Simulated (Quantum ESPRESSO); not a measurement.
# NaFeAs: magnetism against biaxial strain, part 2 of 2

How does biaxial strain change the magnetic state of NaFeAs?

Quantum ESPRESSO 7.5; LDA; plane waves with GBRV 1.5 LDA potentials, no spin-orbit coupling.

So far, integrated |m| (μB): step 2 (biaxial 0.94, ferro ++) 3.21; step 3 (biaxial 0.94, antiferro +-) 3.30.

### 5. Biaxial 1.06, ferro ++

pw.in reads:

```
&CONTROL
  calculation = 'scf'
  prefix = 'pwscf'
  outdir = './tmp'
  pseudo_dir = './pseudo'
  disk_io = 'nowf'
  tprnfor = .true.
  tstress = .true.
/
&SYSTEM
  ibrav = 0
  nat = 6
  ntyp = 3
  ecutwfc = 40
  ecutrho = 280
  nbnd = 43
  occupations = 'smearing'
  smearing = 'fd'
  degauss = 0.00734986
  nspin = 2
  starting_magnetization(1) = 0
  starting_magnetization(2) = 0.175
  starting_magnetization(3) = 0
/
&ELECTRONS
  conv_thr = 1.2d-08
  electron_maxstep = 150
  mixing_beta = 0.3
/
ATOMIC_SPECIES
Na     22.9898 na_lda_v1.5.uspp.F.UPF
Fe     55.8450 fe_lda_v1.5.uspp.F.UPF
As     74.9216 as_lda_v1.uspp.F.UPF
CELL_PARAMETERS angstrom
   4.1093737832    0.0000000000    0.0000000000
   0.0000000000    4.1093737832    0.0000000000
   0.0000000000    0.0000000000    7.3221662300
ATOMIC_POSITIONS crystal
Na      0.0000000000    0.5000000000    0.3571843000
Na      0.5000000000    0.0000000000    0.6428157000
Fe      0.0000000000    0.0000000000    0.0000000000
Fe      0.5000000000    0.5000000000    0.0000000000
As      0.5000000000    0.0000000000    0.2137191700
As      0.0000000000    0.5000000000    0.7862808300
K_POINTS automatic
8 8 4 0 0 0
```

On the command line:

```sh
OMP_NUM_THREADS=1 mpirun -n 4 pw.x -nk 4 -in pw.in > pw.out
```

Log:

```text
     [... lines left out ...]
Program PWSCF v.7.5 starts
     [... lines left out ...]
     number of atoms/cell      =            6
     [... lines left out ...]
     number of electrons       =        60.00
     number of Kohn-Sham states=           43
     kinetic-energy cutoff     =      40.0000  Ry
     charge density cutoff     =     280.0000  Ry
     scf convergence threshold =      1.2E-08
     [... lines left out ...]
     16 Sym. Ops., with inversion, found ( 8 have fractional translation)
     [... lines left out ...]
     number of k points=    45  Fermi-Dirac smearing, width (Ry)=  0.0073
     [... lines left out ...]
     iteration # 16     ecut=    40.00 Ry     beta= 0.30
     [... lines left out ...]
     Magnetic moment per site  (integrated on atomic sphere of radius R)
     atom   1 (R=0.310)  charge=  8.3039  magn=  0.0139
     atom   2 (R=0.310)  charge=  8.3039  magn=  0.0139
     atom   3 (R=0.259)  charge= 14.4310  magn=  2.7138
     atom   4 (R=0.259)  charge= 14.4310  magn=  2.7138
     atom   5 (R=0.259)  charge=  2.9892  magn= -0.0205
     atom   6 (R=0.259)  charge=  2.9892  magn= -0.0205
     [... lines left out ...]
     the Fermi energy is     6.4761 ev
!    total energy              =    -770.52070378 Ry
     estimated scf accuracy    <          3.0E-09 Ry
     smearing contrib. (-TS)   =      -0.01265796 Ry
     [... lines left out ...]
     total magnetization       =     5.65 Bohr mag/cell
     absolute magnetization    =     5.88 Bohr mag/cell
     convergence has been achieved in  16 iterations
     [... lines left out ...]
     Total force =     0.072539     Total SCF correction =     0.000052
     [... lines left out ...]
          total   stress  (Ry/bohr**3)                   (kbar)     P=     -105.95
     [... lines left out ...]
```

The job ended after 96 s (4 MPI ranks of Arm Neoverse V1, shared host; peak memory 0.86 GiB).

Read from the output:

- smearing term TS: 0.1722 eV
- pressure: -10.60 GPa
- net moment: 5.652 μB
- integrated |m|: 5.884 μB
- final state: ferromagnetic
- largest moment: 2.714 μB

### 6. A faulty input

One input was spoiled on purpose, to see how the program answers.

Changes to pw.in since step 5:

```diff
@@ -26,3 +26,3 @@
   conv_thr = 1.2d-08
-  electron_maxstep = 150
+  electron_maxstep = 60
   mixing_beta = 0.3
@@ -34,4 +34,4 @@
 CELL_PARAMETERS angstrom
-   4.1093737832    0.0000000000    0.0000000000
-   0.0000000000    4.1093737832    0.0000000000
+   3.8767677200    0.0000000000    0.0000000000
+   0.0000000000    3.8767677200    0.0000000000
    0.0000000000    0.0000000000    7.3221662300
@@ -46 +46,3 @@
 8 8 4 0 0 0
+HUBBARD {ortho-atomic}
+U Na-6f 5.0
```

Log:

```text
     [... lines left out ...]
Program PWSCF v.7.5 starts
     [... lines left out ...]
     Error in routine determine_hubbard_occ (1):
     Mismatch between the requested and available manifolds
 %%%%%%%%%%%%%%%%%%%%%%%%%%%%%%%%%%%%%%%%%%%%%%%%%%%%%%%%%%%%%%%%%%%%%%%%%%%%%%
     stopping ...
```

Run time: 0.68 s. Hardware: 4 MPI ranks; peak memory 0.05 GiB.

The input was rejected at the start.

The program's message: “determine_hubbard_occ (1): Mismatch between the requested and available manifolds”

The fault put into the input: a U on a shell that the file lacks.

### 7. All points

The runs not shown differ from these in the moved quantity alone.

States, by row:

| biaxial | ferro ++ | antiferro +- | no spin polarisation |
| --- | --- | --- | --- |
| 0.94 | ferromagnetic | antiferromagnetic | non-magnetic |
| 0.96 | ferromagnetic | antiferromagnetic | non-magnetic |
| 0.98 | ferromagnetic | antiferromagnetic | non-magnetic |
| 1 | ferromagnetic | antiferromagnetic | non-magnetic |
| 1.02 | ferromagnetic | antiferromagnetic | non-magnetic |
| 1.04 | ferromagnetic | antiferromagnetic | non-magnetic |
| 1.06 | ferromagnetic | antiferromagnetic | non-magnetic |

Table of largest site moment by biaxial:

| biaxial (factor) | ferro ++ (μB) | antiferro +- (μB) |
| --- | --- | --- |
| 0.9400 | 1.44 | 1.48 |
| 0.9600 | 1.51 | 1.73 |
| 0.9800 | 1.73 | 1.94 |
| 1.0000 | 2.20 | 2.13 |
| 1.0200 | 2.42 | 2.29 |
| 1.0400 | 2.58 | 2.43 |
| 1.0600 | 2.71 | 2.55 |

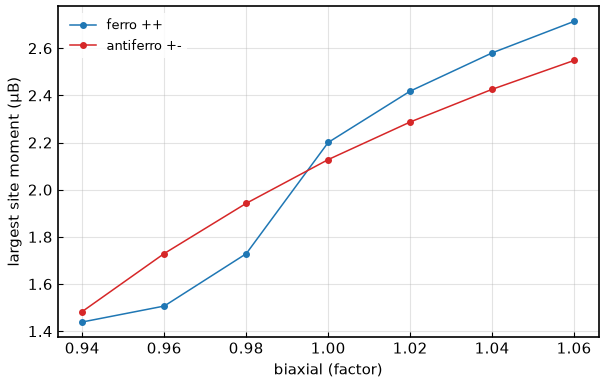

Largest site moment against biaxial.

Table of energy less that of the parallel start by biaxial; values in meV a seeded atom:

| biaxial (factor) | antiferro +- | no spin polarisation |
| --- | --- | --- |
| 0.9400 | 51.1 | 96.6 |
| 0.9600 | 15.8 | 98.5 |
| 0.9800 | -24.5 | 104 |
| 1.0000 | -53.7 | 128 |
| 1.0200 | -70.4 | 172 |
| 1.0400 | -80.5 | 226 |
| 1.0600 | -85.2 | 290 |

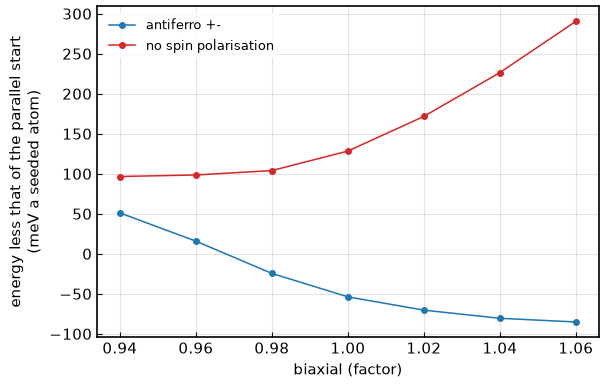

Energy less that of the parallel start, plotted against biaxial.

Table of energy over the lowest by biaxial; values in meV an atom:

| biaxial (factor) | ferro ++ | antiferro +- | no spin polarisation |
| --- | --- | --- | --- |
| 0.9400 | 0 | 17.0 | 32.2 |
| 0.9600 | 7.97 | 13.3 | 40.8 |
| 0.9800 | 32.8 | 24.6 | 67.5 |
| 1.0000 | 66.5 | 48.6 | 109 |
| 1.0200 | 107 | 83.1 | 164 |
| 1.0400 | 153 | 127 | 229 |
| 1.0600 | 206 | 177 | 303 |

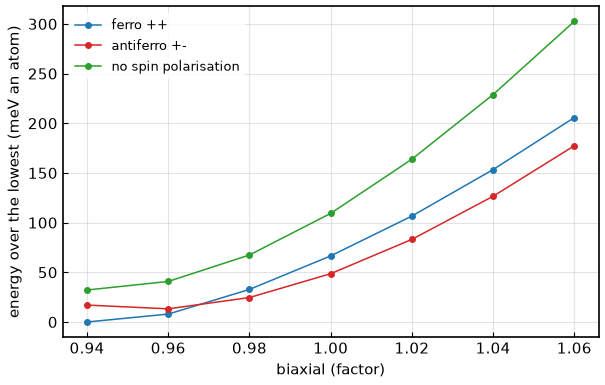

Energy over the lowest, plotted against biaxial.

### 8. Summary of results

| Quantity | Value |
| --- | --- |
| moment, parallel start | 1.44 to 2.71 μB |
| states met from these starts | antiferromagnetic and ferromagnetic |

What this shows: The moment of the parallel start goes from 1.44 μB at 0.94 to 2.71 μB at 1.06. The net moment of the cell goes from 2.94 to 5.65 μB. The radius of the spheres follows the nearest distance, so part of the change of the site moments is the spheres'. The largest moment of the start antiferro +- lies between 1.48 and 2.55 μB. The start antiferro +- crosses the parallel one in energy within the series: it lies lower at 0.98, 1, 1.02, 1.04 and 1.06. Energies are free energies at an electronic temperature of 1160 K, which lowers moments and differences where the moments are itinerant.

[Logs and program files are shortened in this print: banners, set-up blocks, solver, clock and traceback lines can be left out without a mark of their own.]

[Logs are printed without paths, hosts, clocks, repeated set-up lines and the standing remarks that a program may print on its own settings, such as how far it seeks lower states.]

[Hosts, paths, dates, database ids (printed as entryN), source tags and the programs' standing remarks are cut or masked in the printed files.]

[Where a cell is said to come from a database of computed structures, the database is the Materials Project.]
